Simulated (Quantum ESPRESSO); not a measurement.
# MgS (Niningerite): potentials for phonons, part 2 of 3

Wanted: the same phonon run on MgS (Niningerite) at several levels.

Quantum ESPRESSO 7.5; DFT LDA, scalar-relativistic, plane waves, PseudoDojo norm-conserving pseudopotentials.

So far. Step 2 (A probe with smearing): A gap of 2.6 eV opens on this mesh, so the crystal is taken as an insulator; the start stands at -3.1 GPa. Step 4 (Self-consistent run for the response): The cell stands at -0.015 GPa, close enough for phonons.

### 5. Linear response at Γ

At q = 0 one unit cell holds all displacements; symmetry groups them into irreducible representations that are solved one by one. The response to a field gives ε∞ and the Born charges, which polar modes need.

ph.in reads:

```
phonons
&inputph
   prefix = 'x'
   outdir = './tmp'
   fildyn = 'g.dyn'
   tr2_ph = 1.0d-18
   epsil = .true.
/
0.000000000000 0.000000000000 0.000000000000
```

Command:

```bash
> OMP_NUM_THREADS=1 mpirun -n 4 ph.x -nk 4 -in ph.in > ph.out
```

The program printed:

```text
[banners, grids, parts of the stress and lines that vanish by symmetry left out]
[banner, memory and clock lines left out]
Program PHONON v.7.5

     ./tmp/x.save/

     IMPORTANT: XC functional enforced from input :
     Exchange-correlation= PW
                           (   1   4   0   0   0   0   0)
     Any further DFT definition will be discarded
     Please, verify this is what you really want

     G-vector sticks info

     Reading collected, re-writing distributed wavefunctions in ./tmp/

     Number and degeneracy of irreps per q-point
       N         xq(1)         xq(2)         xq(3)   N irreps
       1   0.000000000   0.000000000   0.000000000       2
        3   3

     Calculation of q =    0.0000000   0.0000000   0.0000000

     phonons

     bravais-lattice index     =            0
     lattice parameter (alat)  =       6.8581  a.u.
     unit-cell volume          =     228.0874 (a.u.)^3
     number of atoms/cell      =            2
     number of atomic types    =            2
     kinetic-energy cut-off    =      84.0000  Ry
     charge density cut-off    =     336.0000  Ry
     convergence threshold     =      1.0E-18
     beta                      =       0.7000
     number of iterations used =            4
     Exchange-correlation= PW
                           (   1   4   0   0   0   0   0)

     celldm(1)=    6.85813  celldm(2)=    0.00000  celldm(3)=    0.00000
     celldm(4)=    0.00000  celldm(5)=    0.00000  celldm(6)=    0.00000

     crystal axes: (cart. coord. in units of alat)
               a(1) = (  0.0000  0.7071  0.7071 )
               a(2) = (  0.7071  0.0000  0.7071 )
               a(3) = (  0.7071  0.7071  0.0000 )

     reciprocal axes: (cart. coord. in units 2 pi/alat)
               b(1) = ( -0.7071  0.7071  0.7071 )
               b(2) = (  0.7071 -0.7071  0.7071 )
               b(3) = (  0.7071  0.7071 -0.7071 )

     Atoms inside the unit cell:

     Cartesian axes

     site n.  atom      mass           positions (alat units)
        1  Mg     24.3050   tau(    1) = (    0.00000    0.00000    0.00000  )
        2  S      32.0600   tau(    2) = (    0.70711    0.70711    0.70711  )

     Computing dynamical matrix for
                    q = (   0.0000000   0.0000000   0.0000000 )

     49 Sym.Ops. (with q -> -q+G )

     G cutoff =  400.3045  (  23589 G-vectors)     FFT grid: ( 45, 45, 45)
     number of k points=    16
                       cart. coord. in units 2pi/alat
        k(    1) = (   0.0000000   0.0000000   0.0000000), wk =   0.0092593
        k(    2) = (   0.1178511   0.1178511  -0.1178511), wk =   0.0740741
        k(    3) = (   0.2357023   0.2357023  -0.2357023), wk =   0.0740741
        [... further k-points left out ...]

     PseudoPot. # 1 for Mg read from file:
     ./pseudo/Mg.upf
     Pseudo is Norm-conserving, Zval = 10.0
     Using radial grid of 1510 points,  4 beta functions with:
                l(1) =   0
                l(2) =   0
                l(3) =   1
                l(4) =   1

     PseudoPot. # 2 for S  read from file:
     ./pseudo/S.upf
     Pseudo is Norm-conserving + core correction, Zval =  6.0
     Using radial grid of 1132 points,  6 beta functions with:
                l(1) =   0
                l(2) =   0
                l(3) =   1
                l(4) =   1
                l(5) =   2
                l(6) =   2

     Mode symmetry, O_h (m-3m)  point group:

     Electric field:
     Dielectric constant
     Born effective charges as d Force / d E

     Atomic displacements:
     There are    2 irreducible representations

     Representation     1      3 modes -  To be done

     Representation     2      3 modes -  To be done

     Alpha used in Ewald sum =   2.8000

     Electric Fields Calculation

      iter #   1   av.it.:   6.8
      thresh= 1.000E-02 alpha_mix =  0.700 |ddv_scf|^2 =  1.791E-07

      iter #   2   av.it.:  12.2
      thresh= 4.232E-05 alpha_mix =  0.700 |ddv_scf|^2 =  2.163E-08

      iter #   3   av.it.:  11.9
      thresh= 1.471E-05 alpha_mix =  0.700 |ddv_scf|^2 =  7.945E-11

      iter #   4   av.it.:  12.4
      thresh= 8.913E-07 alpha_mix =  0.700 |ddv_scf|^2 =  6.142E-13

      iter #   5   av.it.:  12.2
      thresh= 7.837E-08 alpha_mix =  0.700 |ddv_scf|^2 =  1.492E-14

      iter #   6   av.it.:  12.4
      thresh= 1.221E-08 alpha_mix =  0.700 |ddv_scf|^2 =  2.207E-17

      iter #   7   av.it.:  13.1
      thresh= 4.698E-10 alpha_mix =  0.700 |ddv_scf|^2 =  2.673E-19

     End of electric fields calculation

          Dielectric constant in cartesian axis

          (       5.855341751       0.000000000       0.000000000 )
          (       0.000000000       5.855341751       0.000000000 )
          (       0.000000000       0.000000000       5.855341751 )

          Effective charges (d Force / dE) in cartesian axis without acoustic sum rule applied (asr)

           atom    1  Mg    Mean Z*:        2.30051
      Ex  (        2.30051        0.00000       -0.00000 )
      Ey  (        0.00000        2.30051       -0.00000 )
      Ez  (       -0.00000       -0.00000        2.30051 )
           atom    2  S     Mean Z*:       -2.38301
      Ex  (       -2.38301       -0.00000       -0.00000 )
      Ey  (       -0.00000       -2.38301       -0.00000 )
      Ez  (       -0.00000       -0.00000       -2.38301 )

          Effective charges Sum: Mean:       -0.08250
             -0.08250       -0.00000       -0.00000
             -0.00000       -0.08250       -0.00000
             -0.00000       -0.00000       -0.08250

          Effective charges (d Force / dE) in cartesian axis with asr applied:
           atom    1  Mg    Mean Z*:        2.34176
      E*x (        2.34176        0.00000        0.00000 )
      E*y (        0.00000        2.34176        0.00000 )
      E*z (        0.00000        0.00000        2.34176 )
           atom    2  S     Mean Z*:       -2.34176
      E*x (       -2.34176       -0.00000       -0.00000 )
      E*y (       -0.00000       -2.34176       -0.00000 )
      E*z (       -0.00000       -0.00000       -2.34176 )

     Representation #   1 modes #   1   2   3

     Self-consistent Calculation

      iter #   1   av.it.:   6.5
      thresh= 1.000E-02 alpha_mix =  0.700 |ddv_scf|^2 =  1.191E-07

      iter #   2   av.it.:  12.4
      thresh= 3.451E-05 alpha_mix =  0.700 |ddv_scf|^2 =  1.280E-08

      iter #   3   av.it.:  12.2
      thresh= 1.132E-05 alpha_mix =  0.700 |ddv_scf|^2 =  1.365E-10

      iter #   4   av.it.:  12.1
      thresh= 1.168E-06 alpha_mix =  0.700 |ddv_scf|^2 =  2.696E-13

      iter #   5   av.it.:  12.8
      thresh= 5.192E-08 alpha_mix =  0.700 |ddv_scf|^2 =  6.581E-15

      iter #   6   av.it.:  12.8
      thresh= 8.112E-09 alpha_mix =  0.700 |ddv_scf|^2 =  1.368E-17

      iter #   7   av.it.:  13.0
      thresh= 3.699E-10 alpha_mix =  0.700 |ddv_scf|^2 =  2.162E-19

     End of self-consistent calculation

     Convergence has been achieved

     Representation #   2 modes #   4   5   6

     Self-consistent Calculation

      iter #   1   av.it.:   8.8
      thresh= 1.000E-02 alpha_mix =  0.700 |ddv_scf|^2 =  1.679E-06

      iter #   2   av.it.:  13.1
      thresh= 1.296E-04 alpha_mix =  0.700 |ddv_scf|^2 =  3.439E-08

      iter #   3   av.it.:  12.9
      thresh= 1.854E-05 alpha_mix =  0.700 |ddv_scf|^2 =  2.793E-09

      iter #   4   av.it.:  12.8
      thresh= 5.285E-06 alpha_mix =  0.700 |ddv_scf|^2 =  1.719E-11

      iter #   5   av.it.:  13.0
      thresh= 4.146E-07 alpha_mix =  0.700 |ddv_scf|^2 =  8.818E-14

      iter #   6   av.it.:  13.1
      thresh= 2.969E-08 alpha_mix =  0.700 |ddv_scf|^2 =  1.794E-16

      iter #   7   av.it.:  13.2
      thresh= 1.339E-09 alpha_mix =  0.700 |ddv_scf|^2 =  1.032E-17

      iter #   8   av.it.:  13.7
      thresh= 3.213E-10 alpha_mix =  0.700 |ddv_scf|^2 =  3.450E-21

     End of self-consistent calculation

     Convergence has been achieved

     Number of q in the star =    1
     List of q in the star:
          1   0.000000000   0.000000000   0.000000000

          Dielectric constant in cartesian axis

          (       5.855341751       0.000000000       0.000000000 )
          (       0.000000000       5.855341751       0.000000000 )
          (       0.000000000       0.000000000       5.855341751 )

          Effective charges (d Force / dE) in cartesian axis without acoustic sum rule applied (asr)

           atom    1  Mg    Mean Z*:        2.30051
      Ex  (        2.30051        0.00000       -0.00000 )
      Ey  (        0.00000        2.30051       -0.00000 )
      Ez  (       -0.00000       -0.00000        2.30051 )
           atom    2  S     Mean Z*:       -2.38301
      Ex  (       -2.38301       -0.00000       -0.00000 )
      Ey  (       -0.00000       -2.38301       -0.00000 )
      Ez  (       -0.00000       -0.00000       -2.38301 )

          Effective charges Sum: Mean:       -0.08250
             -0.08250       -0.00000       -0.00000
             -0.00000       -0.08250       -0.00000
             -0.00000       -0.00000       -0.08250

          Effective charges (d Force / dE) in cartesian axis with asr applied:
           atom    1  Mg    Mean Z*:        2.34176
      E*x (        2.34176        0.00000        0.00000 )
      E*y (        0.00000        2.34176        0.00000 )
      E*z (        0.00000        0.00000        2.34176 )
           atom    2  S     Mean Z*:       -2.34176
      E*x (       -2.34176       -0.00000       -0.00000 )
      E*y (       -0.00000       -2.34176       -0.00000 )
      E*z (       -0.00000       -0.00000       -2.34176 )

     Diagonalizing the dynamical matrix

     q = (    0.000000000   0.000000000   0.000000000 )

 **************************************************************************
     freq (    1) =       0.079928 [THz] =       2.666096 [cm-1]
     freq (    2) =       0.079928 [THz] =       2.666096 [cm-1]
     freq (    3) =       0.079928 [THz] =       2.666096 [cm-1]
     freq (    4) =       7.524223 [THz] =     250.981069 [cm-1]
     freq (    5) =       7.524223 [THz] =     250.981069 [cm-1]
     freq (    6) =       7.524223 [THz] =     250.981069 [cm-1]
 **************************************************************************

     Mode symmetry, O_h (m-3m)  point group:

     freq (   1-   3) =          2.7  [cm-1]   --> T_1u G_15  G_4- I
     freq (   4-   6) =        251.0  [cm-1]   --> T_1u G_15  G_4- I
```

Wall time 62 s (4 MPI ranks of Arm Neoverse V2, shared host).

Numbers from this step:

```yaml
miss_of_the_charge_sum_rule: 0.08250 e
largest_acoustic_frequency_at_the_zone_centre_before_the_sum_rule: 2.67 cm⁻¹
highest_optical_zone_centre_mode_no_lo_to_term: 251.0 cm⁻¹
lowest_optical_zone_centre_mode: 251.0 cm⁻¹
mean_high_frequency_dielectric_constant: 5.855
largest_born_charge_in_size_third_of_the_trace: 2.383 e
```

Born charge (rows field, columns displacement), before the sum rule (e), principal values of the symmetric part by kind of site:

| atom | atoms with these values | low | middle | high | mean |
| --- | --- | --- | --- | --- | --- |
| Mg1 | 1 | 2.30 | 2.30 | 2.30 | 2.30 |
| S2 | 1 | -2.38 | -2.38 | -2.38 | -2.38 |

In full for S2:

```
-2.38  0.00  0.00
 0.00 -2.38  0.00
 0.00  0.00 -2.38
```

High-frequency dielectric tensor:

```
5.86 0.00 0.00
0.00 5.86 0.00
0.00 0.00 5.86
```

The acoustic modes at Γ come out as far as 2.7 cm⁻¹ from zero, where they should vanish, a small numerical error; the Born charges miss their sum rule by 0.083 e, too much: mesh or cutoff is short for the field response.

### 6. Zone-centre analysis

A rigid shift of the crystal must cost nothing, but grids and finite bases break this; the acoustic sum rule is imposed before the matrix is diagonalised again. With Born charges the intensities follow, and the static dielectric tensor.

dynmat.in reads:

```
&input
   fildyn = 'g.dyn'
   asr = 'simple'
   fileig = 'dynmat.eig'
   lperm = .true.
/
```

Command:

```bash
> dynmat.x -in dynmat.in > dynmat.out
```

The program printed:

```text
[banner, memory and clock lines left out]
Program DYNMAT v.7.5

     Reading Dynamical Matrix from file g.dyn
     ...Force constants read
     ...epsilon and Z* read
     A direction for q was not specified:TO-LO splitting will be absent

     Polarizability (A^3 units)
     multiply by 0.381906 for Clausius-Mossotti correction
        13.059144    0.000000    0.000000
         0.000000   13.059144    0.000000
         0.000000    0.000000   13.059144

     IR activities are in (D/A)^2/amu units

# mode   [cm-1]    [THz]      IR
    1     -0.00   -0.0000    0.0000
    2      0.00    0.0000    0.0000
    3      0.00    0.0000    0.0000
    4    250.96    7.5236    9.1517
    5    250.96    7.5236    9.1517
    6    250.96    7.5236    9.1517

Electronic dielectric permittivity tensor (relative, adimensional)
         5.855342    0.000000    0.000000
         0.000000    5.855342    0.000000
         0.000000    0.000000    5.855342

 ... with zone-center polar mode contributions
        15.024779    0.000000   -0.000000
         0.000000   15.024779   -0.000000
        -0.000000   -0.000000   15.024779
```

The job ended after 0.52 s (1 thread).

Numbers from this step:

* mean static dielectric constant: 15.02

Unit eigenvectors of the mass-weighted matrix after the sum rule; no LO-TO term. The modes at Γ (shares of kinetic energy by element, %):

| mode | frequency (cm⁻¹) | symmetry | Mg % | S % |
| --- | --- | --- | --- | --- |
| 1 | 0.0 | acoustic | 43 | 57 |
| 2 | 0.0 | acoustic | 43 | 57 |
| 3 | 0.0 | acoustic | 43 | 57 |
| 4 | 251.0 | T1u | 57 | 43 |
| 5 | 251.0 | T1u | 57 | 43 |
| 6 | 251.0 | T1u | 57 | 43 |

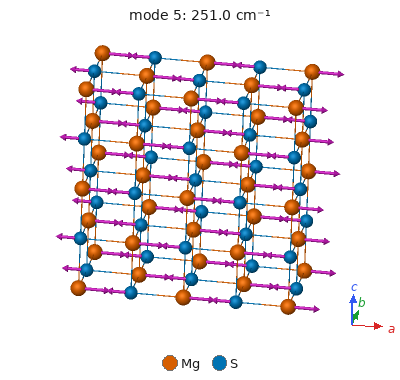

Displacement patterns of mode 5 at Γ; arrows are exaggerated. 2×1×2 conventional cells are drawn. Some periodic images of atoms are drawn too.

Degenerate modes summed, no LO-TO term. Lines of the infrared spectrum (strongest = 100):

| position (cm⁻¹) | lines merged | label | IR intensity, relative |
| --- | --- | --- | --- |
| 251 | 3 | T1u | 100 |

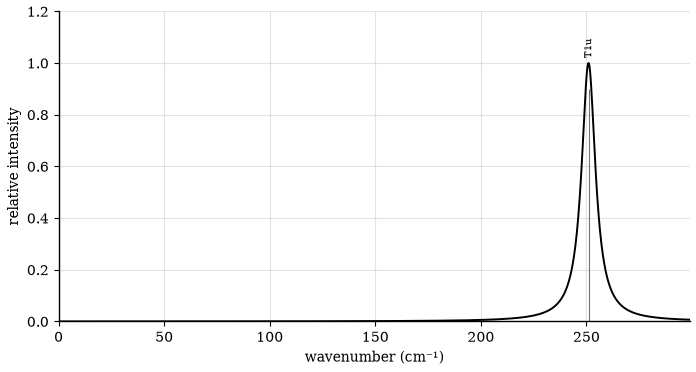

The infrared spectrum, broadened with Lorentzians of width 8 cm⁻¹; bars mark the lines.

Static dielectric tensor (ions relaxed, fixed cell):

```
15.02  0.00  0.00
 0.00 15.02  0.00
 0.00  0.00 15.02
```

The rule moves no optical mode by more than 0.1 cm⁻¹.

### 7. The LO-TO splitting (1 0 0)

A longitudinal polar mode sets up a macroscopic field that stiffens it; the term hangs on the direction from which q goes to zero.

dynmat.in reads:

```
&input
   fildyn = 'g.dyn'
   asr = 'simple'
   fileig = 'dynmat.eig'
   q(1) = 1.0
   q(2) = 0.0
   q(3) = 0.0
/
```

Command:

```bash
> dynmat.x -in dynmat.in > dynmat.out
```

The program printed:

```text
[banner, memory and clock lines left out]
Program DYNMAT v.7.5

     Reading Dynamical Matrix from file g.dyn
     ...Force constants read
     ...epsilon and Z* read

     Polarizability (A^3 units)
     multiply by 0.381906 for Clausius-Mossotti correction
        13.059144    0.000000    0.000000
         0.000000   13.059144    0.000000
         0.000000    0.000000   13.059144

     IR activities are in (D/A)^2/amu units

# mode   [cm-1]    [THz]      IR
    1     -0.00   -0.0000    0.0000
    2      0.00    0.0000    0.0000
    3      0.00    0.0000    0.0000
    4    250.96    7.5236    9.1517
    5    250.96    7.5236    9.1517
    6    402.01   12.0518    9.1517
```

Run time: 0.52 s. Hardware: 1 thread.

Read from the output:

- highest mode moved by the LO-TO term: 402.0 cm⁻¹

Zone-centre frequencies as printed; negative means imaginary. Modes:

| mode | frequency (cm⁻¹) |
| --- | --- |
| 1 | 0 |
| 2 | 0 |
| 3 | 0 |
| 4 | 251 |
| 5 | 251 |
| 6 | 402 |

The field moves one mode, from 251 to 402 cm⁻¹; the others stay.

### 8. Relaxation, LDA, GBRV ultrasoft

Each level has its own equilibrium cell, and frequencies belong to that cell.

The potential files change with the level, under the same file names as before.

This step: DFT LDA, scalar-relativistic, plane waves, GBRV ultrasoft pseudopotentials (Quantum ESPRESSO 7.5).

relax.in reads:

```
&control
   calculation = 'vc-relax'
   prefix = 'x'
   outdir = './tmp'
   pseudo_dir = './pseudo'
   tprnfor = .true.
   tstress = .true.
   forc_conv_thr = 2.0d-05
   etot_conv_thr = 1.0d-07
   nstep = 40
/
&system
   ibrav = 0
   nat = 2
   ntyp = 2
   ecutwfc = 54
   ecutrho = 324.0
   occupations = 'fixed'
   nbnd = 10
/
&electrons
   conv_thr = 1.0d-11
   mixing_beta = 0.7
   electron_maxstep = 100
/
&ions
/
&cell
   press_conv_thr = 0.2
/
ATOMIC_SPECIES
 Mg     24.3050  Mg.upf
 S      32.0600  S.upf
CELL_PARAMETERS angstrom
     0.000000000    2.566206456    2.566206456
     2.566206456    0.000000000    2.566206456
     2.566206456    2.566206456    0.000000000
ATOMIC_POSITIONS crystal
 Mg     0.000000000   0.000000000   0.000000000
 S      0.500000000   0.500000000   0.500000000
K_POINTS automatic
 6 6 6 0 0 0
```

Command:

```bash
> OMP_NUM_THREADS=1 mpirun -n 4 pw.x -nk 4 -in relax.in > relax.out
```

The program printed:

```text
[banners, grids, parts of the stress and lines that vanish by symmetry left out]
[banner, memory and clock lines left out]
Program PWSCF v.7.5

[...]
kinetic-energy cutoff     =      54.0000  Ry
     charge density cutoff     =     324.0000  Ry
     scf convergence threshold =      1.0E-11
[...]
energy convergence thresh.=      1.0E-07
     force convergence thresh. =      2.0E-05
     press convergence thresh. =      2.0E-01
     Exchange-correlation=  SLA  PZ   NOGX NOGC
                           (   1   1   0   0   0   0   0)
[...]
48 Sym. Ops., with inversion, found
[...]
number of k points=    16
[...]
End of self-consistent calculation
[...]
highest occupied, lowest unoccupied level (ev):     6.5159    9.1584
!    total energy              =    -149.37608706 Ry
[...]
convergence has been achieved in  12 iterations
[...]
charge density cutoff     =     324.0000  Ry
     scf convergence threshold =      1.0E-13
[...]
press convergence thresh. =      2.0E-01
     Exchange-correlation=  SLA  PZ   NOGX NOGC
                           (   1   1   0   0   0   0   0)
[...]
48 Sym. Ops., with inversion, found
[...]
number of k points=    16
[...]
c_bands:  1 eigenvalues not converged
[...]
End of self-consistent calculation
[...]
highest occupied, lowest unoccupied level (ev):     6.5372    9.1833
!    total energy              =    -149.37608858 Ry
[...]
convergence has been achieved in  12 iterations
[...]
atom    1 type  1   force =     0.00000000    0.00000000   -0.00000000
     atom    2 type  2   force =     0.00000000    0.00000000   -0.00000000
     Total force =     0.000000     Total SCF correction =     0.000000
[...]
total   stress  (Ry/bohr**3)                   (kbar)     P=       -0.01
[...]
XML data file, charge density, pseudopotentials, collected wavefunctions
```

Wall time 9.4 s (4 MPI ranks).

Little changed from the start: no atom moved by 0.005 Å and no cell edge by 0.1 %.

This step gave:

```yaml
volume_per_atom: 16.87 Å³
pressure: -0.001 GPa
gap_on_the_k_mesh: 2.646 eV
```

### 9. Self-consistent run for the response, LDA, GBRV ultrasoft

scf.in reads:

```
&control
   calculation = 'scf'
   prefix = 'x'
   outdir = './tmp'
   pseudo_dir = './pseudo'
   tprnfor = .true.
   tstress = .true.
/
&system
   ibrav = 0
   nat = 2
   ntyp = 2
   ecutwfc = 45.0
   ecutrho = 270.0
   occupations = 'fixed'
   nbnd = 10
/
&electrons
   conv_thr = 1.0d-12
   mixing_beta = 0.7
   electron_maxstep = 100
/
ATOMIC_SPECIES
 Mg     24.3050  Mg.upf
 S      32.0600  S.upf
CELL_PARAMETERS angstrom
     0.000000000    2.564685954    2.564685954
     2.564685954    0.000000000    2.564685954
     2.564685954    2.564685954    0.000000000
ATOMIC_POSITIONS crystal
 Mg     0.000000000   0.000000000   0.000000000
 S      0.500000000   0.500000000   0.500000000
K_POINTS automatic
 6 6 6 0 0 0
```

Command:

```bash
> OMP_NUM_THREADS=1 mpirun -n 4 pw.x -nk 4 -in scf.in > scf.out
```

The program printed:

```text
[banners, grids, parts of the stress and lines that vanish by symmetry left out]
[banner, memory and clock lines left out]
Program PWSCF v.7.5

[...]
kinetic-energy cutoff     =      45.0000  Ry
     charge density cutoff     =     270.0000  Ry
     scf convergence threshold =      1.0E-12
[...]
Exchange-correlation=  SLA  PZ   NOGX NOGC
                           (   1   1   0   0   0   0   0)
[...]
48 Sym. Ops., with inversion, found
[...]
number of k points=    16
[...]
End of self-consistent calculation
[...]
highest occupied, lowest unoccupied level (ev):     6.5373    9.1835
!    total energy              =    -149.37587139 Ry
[...]
convergence has been achieved in  12 iterations
[...]
atom    1 type  1   force =    -0.00000000    0.00000000    0.00000000
     atom    2 type  2   force =    -0.00000000    0.00000000    0.00000000
     Total force =     0.000000     Total SCF correction =     0.000000
[...]
total   stress  (Ry/bohr**3)                   (kbar)     P=       -0.51
[...]
XML data file, charge density, pseudopotentials, collected wavefunctions
```

Run time: 2.9 s. Hardware: 4 MPI ranks; 11 s of CPU time.

Read from the output:

```yaml
pressure: -0.05100 GPa
```

(Continued in part 3 of 3.)

[Host names and launcher messages were left out of these logs when they were recorded.]

[Logs are printed without paths, hosts, clocks, repeated set-up lines and the standing remarks that a program may print on its own settings, such as how far it seeks lower states.]

[Hosts, paths, dates, database ids (printed as entryN), source tags and the programs' standing remarks are cut or masked in the printed files.]
